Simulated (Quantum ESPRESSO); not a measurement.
# X-ray absorption near the Ti K edge of TiSe in polarised light

TiSe in the orthorhombic space group Pnma, a = 6.462 Å, b = 3.494 Å and c = 6.222 Å. Nearest to the absorbing atom are six Se at 2.52 to 2.78 Å and two Ti at 2.94 Å. Quantum ESPRESSO's XSpectra gave the spectrum, with LDA and dipole transitions into the empty bands. One of the 16 atoms of the repeated cell carries a core hole, and the excited electron sits in the lowest empty state. Each line is drawn as a Lorentzian of 0.47 eV half width that widens to 1.75 eV at 25 eV.

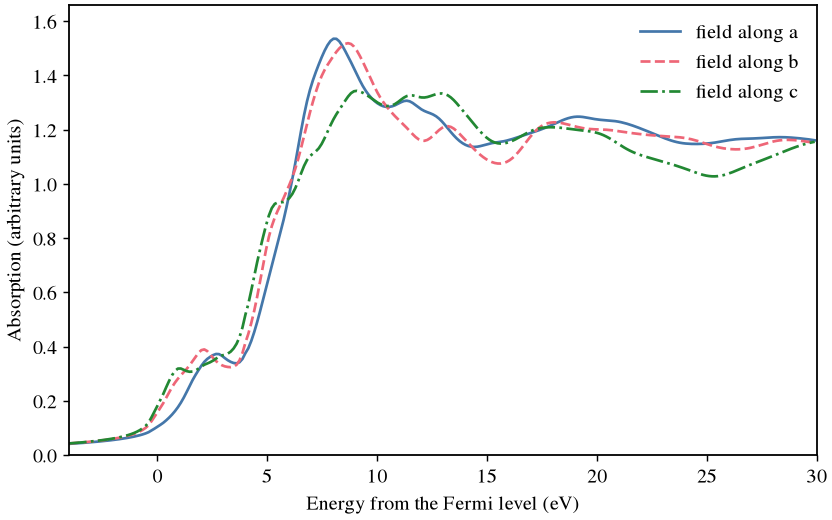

The highest maximum belongs to the field along a, at 8.1 eV; the curve for the field along b peaks at 8.7 eV with 99 % of that height and the curve for the field along c peaks at 9.1 eV with 87 % of that height. At a K edge the field picks out the empty p states that point along it, so the difference shows how these are oriented. Quadrupole transitions into the 3d states, which add to the pre-edge, are left out. Only 7.0 Å part a hole from its images, so a larger cell could change the shape somewhat.

Unless a measurement is named, the values are calculated.

Run times and hardware (LDA, TiSe, cutoff 40 Ry), all on 4 MPI ranks of Arm Neoverse V1, shared host:

| program | run | atoms | k-mesh | core hole | wall time |
| --- | --- | --- | --- | --- | --- |
| Quantum ESPRESSO's pw.x | SCF | 8 | 4×8×5 | – | 52 s |
| Quantum ESPRESSO's pw.x | SCF | 16 | 5×5×5 | XCH | 4.3 min |
| Quantum ESPRESSO's xspectra.x | absorption spectrum | 16 | 5×5×5 | XCH | 9.9 min |

Each time is that of one step. Some steps read the files of earlier runs, which need not all be listed here.

[This study's Quantum ESPRESSO runs used version 7.5.]
